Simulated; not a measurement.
# Nb (Im-3m) as a conductor: channels at the Fermi level, part 2 of 3

Aim: how many channels does Nb (Im-3m) offer at the Fermi level, and how does that depend on direction?

unnamed code; plane-wave DFT, r2SCAN, PAW files; ballistic transport by layer matching (Landauer), zero bias.

So far, lead conductance per cell (G₀): step 3 (current along the normal of (100)) 2.66.

### 4. Current along the normal of (110)

The cell is set up so that its first two vectors span the (110) plane. A perfect crystal passes every channel, so the count of right-moving states at the Fermi level is the result.

This run holds the same structure in another cell (a 3.328 → 2.882 Å, b 3.328 → 2.882 Å, c 3.328 → 4.706 Å, γ 90.0 → 109.5°).

Contents of input.yaml:

```yaml
crystal:
  lattice:
    - [2.8820459413, 0.0, 0.0]
    - [-0.9606819804, 2.7172189717, 0.0]
    - [0.0, 0.0, 4.7063613142]
  atoms:
    - { symbol: Nb, position: [0.0, 0.0, 0.0] }
    - { symbol: Nb, position: [0.5, 0.5, 0.5] }
hamiltonian:
  xc: r2scan
scf:
  occupations: { method: fermi_dirac, width: 0.1 }
kpoints:
  mp_grid: { grid: [14, 14, 9] }
output:
  transmission:
    leads: [[0, 0]]
    kmesh: [30, 30]
    e_range: [-0.27, 0.27]
    de: 0.036
```

Launch:

```
$ dft run input.yaml --threads 2 --pin off --max-ram 4096MiB --backend cpu --events-out ev --progress --plain --runs-dir out
```

Numbers of over 12 decimals in the logs are rounded to 6 here.

Log:

```text
[...]
Crystal: 2 atoms, lattice volume = 36.856 Å³
Basis set: ecut = 500 eV, 935 PW (Γ), exchange–correlation on 96×96×144 points (64 copies of the dense FFT grid, shifted against one another)
Bands: 17, of which v1, the nominal top of the filled ones, is band 13 counted from 1 (12 counted from 0)
Symmetry: 16 space group operations
[...]
k-points: 285 of 1764
[...]
SCF iter   1: F=—  HF=-9127.302222 eV  |F-HF|=—  |Δ(HF+E_count)|=         —  Δρ=1.02e-2  dr2=3.25e-2  dr2_τ=1.95e-2  ethr=1.77e-3  ⟨swp⟩=5.1  Hψ=22321  notcnv=0
[...]
SCF iter   6: F=-9127.296333 eV  HF=-9127.296333 eV  |F-HF|=8.11e-10  |Δ(HF+E_count)|=   5.91e-9  Δρ=2.39e-6  dr2=1.83e-9  dr2_τ=1.26e-10  ethr=2.32e-10  ⟨swp⟩=1.0  Hψ=14285  notcnv=0
SCF 1 converged in 6 iterations: F = -9127.296333 eV  dr2 = 1.83e-9
[...]
transmission: 175 of 1687 steps passed
transmission: 343 of 1687 steps passed
[...]
transmission: 1687 of 1687 steps passed
SCF converged after 6 iterations
Free energy (F): -9127.296333 eV
[...]
Internal energy: -9127.199853 eV  (E = F + TS)
E sigma→0 (E₀):  -9127.248093 eV
Entropy (-TS):   -0.096480 eV (-48.240 meV/atom)
Fermi energy:    17.283003 eV
[...]
--- Band table (eV; the first three rows and the last of 285) ---
  k-point 0: bands = [... 9 lower, 13.4633, 15.6245, 17.7142, 17.7145, 17.7147, 19.4081, 20.7604, 20.7605]
  k-point 1: bands = [... 9 lower, 13.4978, 15.6747, 17.6328, 17.6940, 17.8380, 19.0721, 20.6325, 20.7597]
  k-point 2: bands = [... 9 lower, 13.5680, 15.8226, 17.4069, 17.6100, 18.2033, 18.3385, 20.3570, 20.7089]
  k-point 284: bands = [... 9 lower, 14.4737, 15.0638, 15.8767, 17.6349, 18.6875, 19.0003, 19.3652, 23.2702]
--- Transmission ---
  basis      : 83 plane waves across, 7 finite elements along
  points     : 241, standing for a mesh of 30 x 30
[...]
crystal 0  : Nb2, at the sites [0, 0], period 4.7064 Å: whole cells are its period
[...]
filled         : 19.7 meV over the level at which it is neutral
    channels       : 1.796667e0 a spin
[...]
slowest decay  : 0.0242 /Å at (-0.3000, 0.0333)
```

Elapsed: 94 s, on 2 threads of AMD EPYC 9R45, shared host; peak memory 0.56 GiB.

This step gave:

```
free energy                                : -9127.2963 eV
energy at zero smearing                    : -9127.2481 eV
Fermi energy                               : 17.28 eV
cell area                                  : 7.831 Å²
ballistic conductance of the lead          : 1.80e15 S/m²
estimated errors of the lead's conductance : 0, 4.1, 1.4 % (band edges, k-mesh, distance from neutral)
lead conductance per cell                  : 1.821 G₀
```

Per spin. Table of open channels, zone mean, lead by energy, zero at the Fermi level:

```
energy (eV)  open channels, zone mean, lead
     -0.270                            2.16
     -0.234                            2.17
     -0.198                            2.15
     -0.162                            2.10
     -0.126                            2.06
     -0.090                            1.96
     -0.054                            1.87
     -0.018                            1.83
      0.018                            1.80
      0.054                            1.76
      0.090                            1.70
      0.126                            1.65
      0.162                            1.58
      0.198                            1.50
      0.234                            1.43
      0.270                            1.39
```

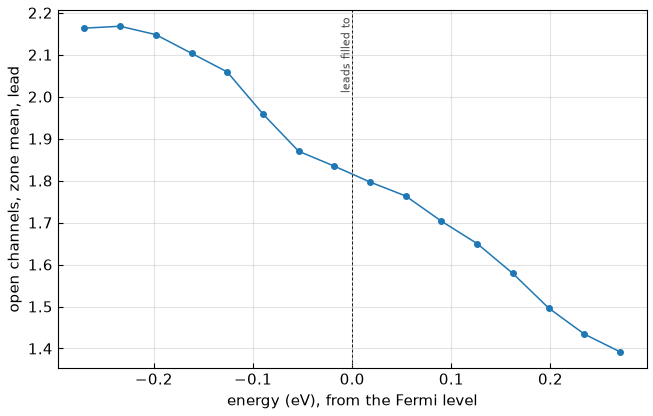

Open channels, zone mean, lead, plotted against energy.

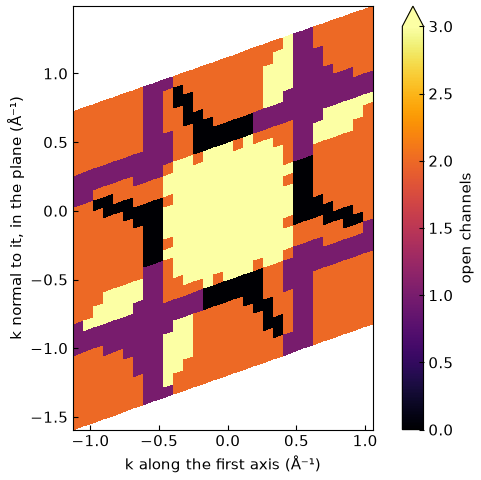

Open channels over k1 and k2. At -0.0180 eV from the Fermi level (the log's summary may quote the solved energy on the other side of it).

K parallel (0, 0); listed up to 1.5 Å⁻¹. The Im kz of the slowest decaying states by energy, zero at the Fermi level:

```
energy (eV)  decay 1 (Å⁻¹)  decay 2 (Å⁻¹)  decay 3 (Å⁻¹)  decay 4 (Å⁻¹)
     -0.270          0.135          0.350          0.750           1.16
     -0.234          0.120          0.341          0.739           1.15
     -0.198          0.102          0.332          0.729           1.15
     -0.162         0.0794          0.323          0.718           1.14
     -0.126         0.0449          0.313          0.707           1.14
     -0.090          0.303          0.696           1.14              -
     -0.054          0.292          0.684           1.13              -
     -0.018          0.281          0.672           1.13              -
      0.018          0.270          0.659           1.13              -
      0.054          0.258          0.646           1.12              -
      0.090          0.245          0.632           1.12              -
      0.126          0.232          0.618           1.11              -
      0.162          0.218          0.602           1.11              -
      0.198          0.203          0.585           1.11              -
      0.234          0.187          0.568           1.10              -
      0.270          0.169          0.548           1.10              -
```

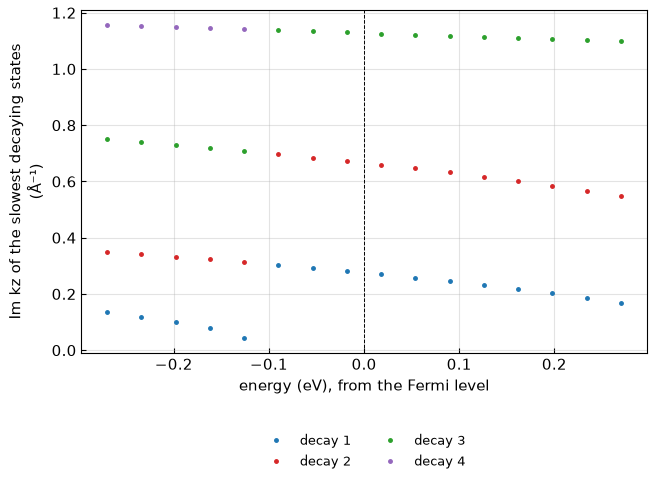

Im kz of the slowest decaying states, plotted against energy.

The ballistic conductance of the lead is 1.8e15 S/m², 3.0 % under the 1.9e15 S/m² of the last finished run, within the error estimates, leads' steps apart, of 2.8 and 4.1 %.

### 5. Current along the normal of (111)

System of this step: Nb. Symmetry: Im-3m, No. 229, cubic system. The conventional cell has a = 3.328 Å, b = 3.328 Å, c = 3.328 Å, α = 90.00°, β = 90.00°, γ = 90.00°. Nb has 8 Nb at 2.88 Å nearest. built on the (1 1 1) plane.

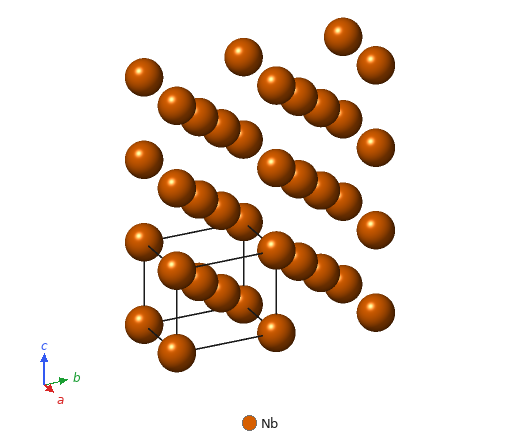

The cell of this step (niobium orange). 1×2×3 cells are drawn. Some periodic images of atoms are drawn too.

Contents of input.yaml:

```yaml
crystal:
  lattice:
    - [4.7063613142, 0.0, 0.0]
    - [-2.3531806571, 4.0758284575, 0.0]
    - [0.0, 0.0, 2.8820459413]
  atoms:
    - { symbol: Nb, position: [0.0, 0.0, 0.0] }
    - { symbol: Nb, position: [0.3333333333, 0.6666666667, 0.3333333333] }
    - { symbol: Nb, position: [0.6666666667, 0.3333333333, 0.6666666667] }
hamiltonian:
  xc: r2scan
scf:
  occupations: { method: fermi_dirac, width: 0.1 }
kpoints:
  mp_grid: { grid: [10, 10, 14] }
output:
  transmission:
    leads: [[0, 0]]
    kmesh: [20, 20]
    e_range: [-0.27, 0.27]
    de: 0.036
```

Log:

```text
[...]
Crystal: 3 atoms, lattice volume = 55.284 Å³
Basis set: ecut = 500 eV, 1409 PW (Γ), exchange–correlation on 144×144×96 points (64 copies of the dense FFT grid, shifted against one another)
Bands: 24, of which v1, the nominal top of the filled ones, is band 20 counted from 1 (19 counted from 0)
Symmetry: 36 space group operations
[...]
k-points: 160 of 1400
[...]
SCF iter   1: F=—  HF=-13690.954538 eV  |F-HF|=—  |Δ(HF+E_count)|=         —  Δρ=1.02e-2  dr2=4.78e-2  dr2_τ=2.92e-2  ethr=1.77e-3  ⟨swp⟩=4.9  Hψ=15326  notcnv=0
[...]
SCF iter   6: F=-13690.946226 eV  HF=-13690.946226 eV  |F-HF|=1.33e-10  |Δ(HF+E_count)|=  2.36e-11  Δρ=6.96e-7  dr2=8.66e-11  dr2_τ=1.39e-11  ethr=7.85e-11  ⟨swp⟩=1.0  Hψ=11070  notcnv=0
SCF 1 converged in 6 iterations: F = -13690.946226 eV  dr2 = 8.66e-11
[...]
transmission: 30 of 264 steps passed
transmission: 54 of 264 steps passed
[...]
transmission: 264 of 264 steps passed
SCF converged after 6 iterations
Free energy (F): -13690.946226 eV
[...]
Internal energy: -13690.804972 eV  (E = F + TS)
E sigma→0 (E₀):  -13690.875599 eV
Entropy (-TS):   -0.141254 eV (-47.085 meV/atom)
Fermi energy:    17.282427 eV
[...]
--- Band table (eV; the first three rows and the last of 160) ---
  k-point 0: bands = [... 16 lower, 16.3441, 16.3441, 16.3441, 17.7150, 17.7152, 17.7152, 20.7606, 20.7606]
  k-point 1: bands = [... 16 lower, 16.0149, 16.4530, 16.4530, 17.6460, 17.6460, 17.8755, 20.6916, 20.6916]
  k-point 2: bands = [... 16 lower, 16.2400, 16.3800, 16.3800, 17.4303, 17.4303, 18.3580, 20.5613, 20.5613]
  k-point 159: bands = [... 16 lower, 16.5378, 16.5378, 17.0973, 17.0973, 17.2670, 19.0327, 19.4509, 19.4509]
--- Transmission ---
  basis      : 199 plane waves across, 6 finite elements along
  points     : 44, standing for a mesh of 20 x 20
[...]
crystal 0  : Nb3, at the sites [0, 0], period 2.8820 Å: whole cells are its period
[...]
filled         : 19.2 meV over the level at which it is neutral
    channels       : 4.372500e0 a spin
[...]
```

It took 4.5 min on 2 threads; peak memory 0.63 GiB.

This step gave:

| Quantity | Value |
| --- | --- |
| free energy | -13690.9462 eV |
| energy at zero smearing | -13690.8756 eV |
| cell area | 19.18 Å² |
| estimated errors of the lead's conductance | 0, 2.8, 1.5 % (band edges, k-mesh, distance from neutral) |
| lead conductance per cell | 4.462 G₀ |

Per spin. Open channels, zone mean, lead against energy, zero at the Fermi level:

```
energy (eV)  open channels, zone mean, lead
     -0.270                            5.45
     -0.234                            5.33
     -0.198                            5.32
     -0.162                            5.09
     -0.126                            5.00
     -0.090                            4.82
     -0.054                            4.70
     -0.018                            4.49
      0.018                            4.37
      0.054                            4.31
      0.090                            4.16
      0.126                            4.01
      0.162                            3.89
      0.198                            3.68
      0.234                            3.52
      0.270                            3.44
```

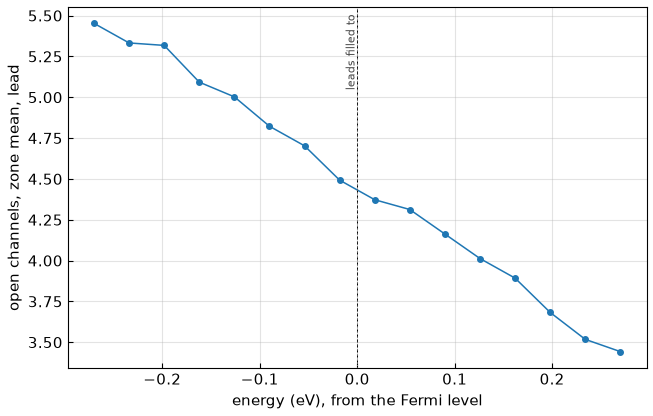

Open channels, zone mean, lead, plotted against energy.

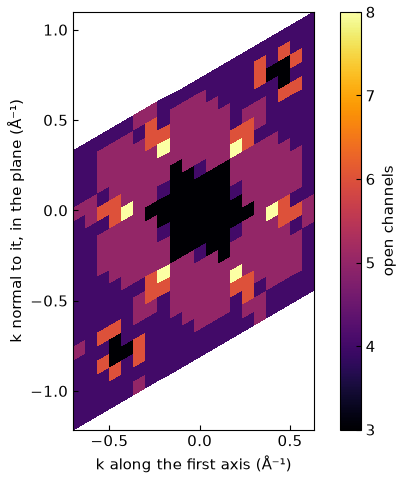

Open channels over k1 and k2. At -0.0180 eV from the Fermi level (the log's summary may quote the solved energy on the other side of it).

K parallel (0, 0); listed up to 1.5 Å⁻¹. Table of Im kz of the slowest decaying states by energy, zero at the Fermi level:

```
energy (eV)  decay 1 (Å⁻¹)  decay 2 (Å⁻¹)  decay 3 (Å⁻¹)  decay 4 (Å⁻¹)
     -0.270          0.250          0.327          0.352           1.01
     -0.234          0.256          0.318          0.361           1.00
     -0.198          0.262          0.309          0.370          0.994
     -0.162          0.268          0.300          0.378          0.986
     -0.126          0.274          0.291          0.386          0.978
     -0.090          0.279          0.282          0.394          0.970
     -0.054          0.272          0.285          0.401          0.962
     -0.018          0.261          0.290          0.409          0.953
      0.018          0.251          0.295          0.415          0.944
      0.054          0.240          0.300          0.422          0.935
      0.090          0.228          0.304          0.428          0.926
      0.126          0.215          0.309          0.434          0.917
      0.162          0.202          0.313          0.440          0.908
      0.198          0.188          0.317          0.446          0.898
      0.234          0.173          0.321          0.451          0.888
      0.270          0.157          0.325          0.457          0.878
```

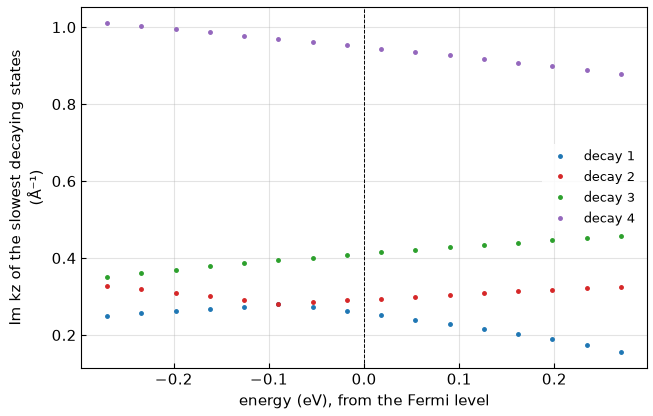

Im kz of the slowest decaying states, plotted against energy.

The ballistic conductance of the lead is 1.8e15 S/m², 0.028 % over the 1.8e15 S/m² of the last finished run, within the error estimates, leads' steps apart, of 4.1 and 2.8 %.

### 6. Current along the normal of (211)

System of this step: Nb. Symmetry: Im-3m, No. 229, cubic system. The conventional cell has a = 3.328 Å, b = 3.328 Å, c = 3.328 Å, α = 90.00°, β = 90.00°, γ = 90.00°. Nearest to Nb lie 8 Nb at 2.88 Å. built on the (2 1 1) plane.

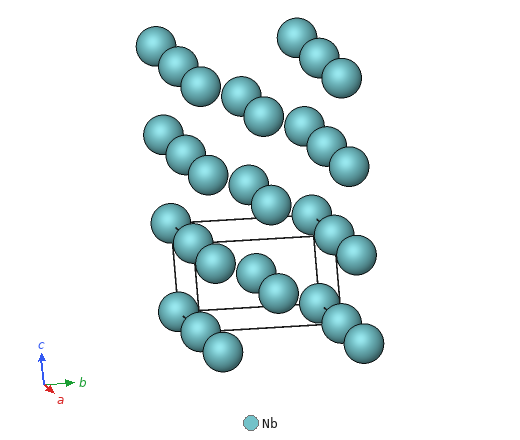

The cell of this step (niobium teal). 2×1×3 cells are drawn. Some periodic images of atoms are drawn too.

Contents of input.yaml:

```yaml
crystal:
  lattice:
    - [2.8820459413, 0.0, 0.0]
    - [0.0, 4.7063613142, 0.0]
    - [-0.9606819804, 0.0, 2.7172189717]
  atoms:
    - { symbol: Nb, position: [0.0, 0.0, 0.0] }
    - { symbol: Nb, position: [0.5, 0.5, 0.5] }
hamiltonian:
  xc: r2scan
scf:
  occupations: { method: fermi_dirac, width: 0.1 }
kpoints:
  mp_grid: { grid: [14, 9, 14] }
output:
  transmission:
    leads: [[0, 0]]
    kmesh: [30, 18]
    e_range: [-0.27, 0.27]
    de: 0.036
```

Log:

```text
[...]
Crystal: 2 atoms, lattice volume = 36.856 Å³
Basis set: ecut = 500 eV, 935 PW (Γ), exchange–correlation on 96×144×96 points (64 copies of the dense FFT grid, shifted against one another)
Bands: 17, of which v1, the nominal top of the filled ones, is band 13 counted from 1 (12 counted from 0)
Symmetry: 16 space group operations
[...]
k-points: 285 of 1764
[...]
SCF iter   1: F=—  HF=-9127.302268 eV  |F-HF|=—  |Δ(HF+E_count)|=         —  Δρ=1.02e-2  dr2=3.25e-2  dr2_τ=1.95e-2  ethr=1.77e-3  ⟨swp⟩=5.1  Hψ=22239  notcnv=0
[...]
SCF iter   6: F=-9127.296333 eV  HF=-9127.296333 eV  |F-HF|=4.97e-10  |Δ(HF+E_count)|=   7.70e-9  Δρ=2.04e-6  dr2=1.31e-9  dr2_τ=6.05e-11  ethr=2.33e-10  ⟨swp⟩=1.0  Hψ=13999  notcnv=0
SCF 1 converged in 6 iterations: F = -9127.296333 eV  dr2 = 1.31e-9
[...]
transmission: 64 of 640 steps passed
transmission: 128 of 640 steps passed
[...]
transmission: 640 of 640 steps passed
SCF converged after 6 iterations
Free energy (F): -9127.296333 eV
[...]
Internal energy: -9127.199853 eV  (E = F + TS)
E sigma→0 (E₀):  -9127.248093 eV
Entropy (-TS):   -0.096480 eV (-48.240 meV/atom)
Fermi energy:    17.283001 eV
[...]
--- Band table (eV; the first three rows and the last of 285) ---
  k-point 0: bands = [... 9 lower, 13.4633, 15.6244, 17.7142, 17.7145, 17.7147, 19.4081, 20.7604, 20.7605]
  k-point 1: bands = [... 9 lower, 13.6132, 15.6628, 17.6324, 17.6634, 17.8739, 18.9759, 20.6013, 20.6878]
  k-point 2: bands = [... 9 lower, 14.0262, 15.7521, 17.4004, 17.4905, 18.1621, 18.3508, 20.2485, 20.5740]
  k-point 284: bands = [... 9 lower, 14.4737, 15.0638, 15.8767, 17.6349, 18.6875, 19.0003, 19.3652, 23.2702]
--- Transmission ---
  basis      : 143 plane waves across, 4 finite elements along
  points     : 160, standing for a mesh of 30 x 18
[...]
crystal 0  : Nb2, at the sites [0, 0], period 2.7172 Å: whole cells are its period
[...]
filled         : 21.6 meV over the level at which it is neutral
    channels       : 3.090741e0 a spin
[...]
```

Run time: 2.4 min. Hardware: 2 threads; peak memory 0.57 GiB; 4.5 min of CPU time.

This step gave:

| Property | Result |
| --- | --- |
| free energy | -9127.2963 eV |
| energy at zero smearing | -9127.2481 eV |
| cell area | 13.56 Å² |
| estimated errors of the lead's conductance | 0, 3, 1.9 % (band edges, k-mesh, distance from neutral) |
| lead conductance per cell | 3.148 G₀ |

Per spin. Table of open channels, zone mean, lead by energy, zero at the Fermi level:

```
energy (eV)  open channels, zone mean, lead
     -0.270                            3.77
     -0.234                            3.84
     -0.198                            3.77
     -0.162                            3.70
     -0.126                            3.57
     -0.090                            3.45
     -0.054                            3.29
     -0.018                            3.17
      0.018                            3.09
      0.054                            3.02
      0.090                            2.93
      0.126                            2.88
      0.162                            2.80
      0.198                            2.61
      0.234                            2.52
      0.270                            2.44
```

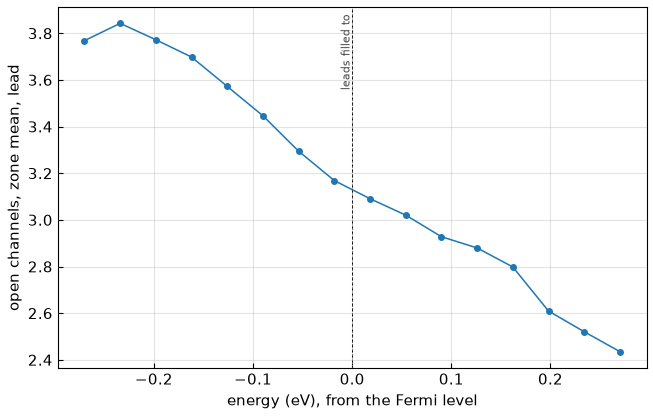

Open channels, zone mean, lead, plotted against energy.

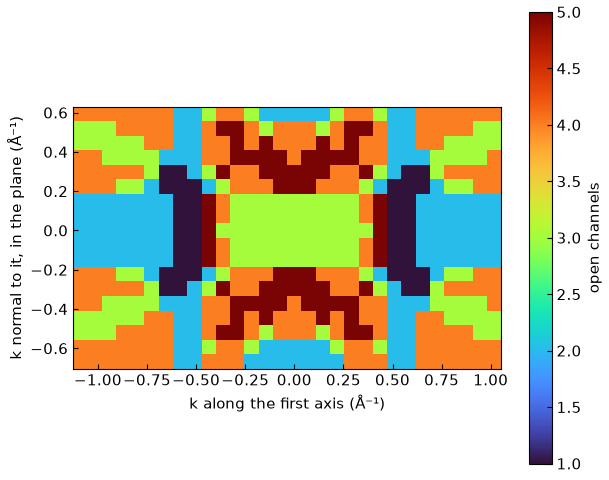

Open channels over k1 and k2. At -0.0180 eV from the Fermi level (the log's summary may quote the solved energy on the other side of it).

K parallel (0, 0); listed up to 1.5 Å⁻¹. Im kz of the slowest decaying states against energy, zero at the Fermi level:

```
energy (eV)  decay 1 (Å⁻¹)  decay 2 (Å⁻¹)  decay 3 (Å⁻¹)  decay 4 (Å⁻¹)
     -0.270          0.141          0.346          0.473          0.985
     -0.234          0.158          0.337          0.474          0.979
     -0.198          0.172          0.328          0.475          0.973
     -0.162          0.185          0.318          0.476          0.967
     -0.126          0.197          0.308          0.477          0.960
     -0.090          0.208          0.298          0.478          0.954
     -0.054          0.218          0.288          0.479          0.948
     -0.018          0.227          0.277          0.480          0.941
      0.018          0.236          0.266          0.480          0.935
      0.054          0.244          0.254          0.481          0.928
      0.090          0.241          0.252          0.481          0.921
      0.126          0.228          0.259          0.481          0.915
      0.162          0.214          0.266          0.482          0.908
      0.198          0.200          0.272          0.482          0.901
      0.234          0.184          0.278          0.482          0.893
      0.270          0.166          0.284          0.482          0.886
```

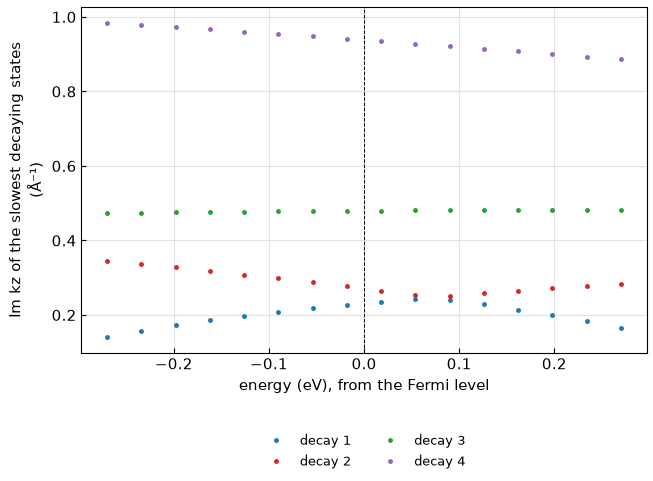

Im kz of the slowest decaying states against energy.

The ballistic conductance of the lead is 1.8e15 S/m², 0.22 % under the 1.8e15 S/m² of the last finished run, within the error estimates, leads' steps apart, of 2.8 and 3 %.

[end of part 2 of 3]

[Logs are printed without paths, hosts, clocks, repeated set-up lines and the standing remarks that a program may print on its own settings, such as how far it seeks lower states.]

[Hosts, paths, dates, database ids (printed as entryN), source tags and the programs' standing remarks are cut or masked in the printed files.]
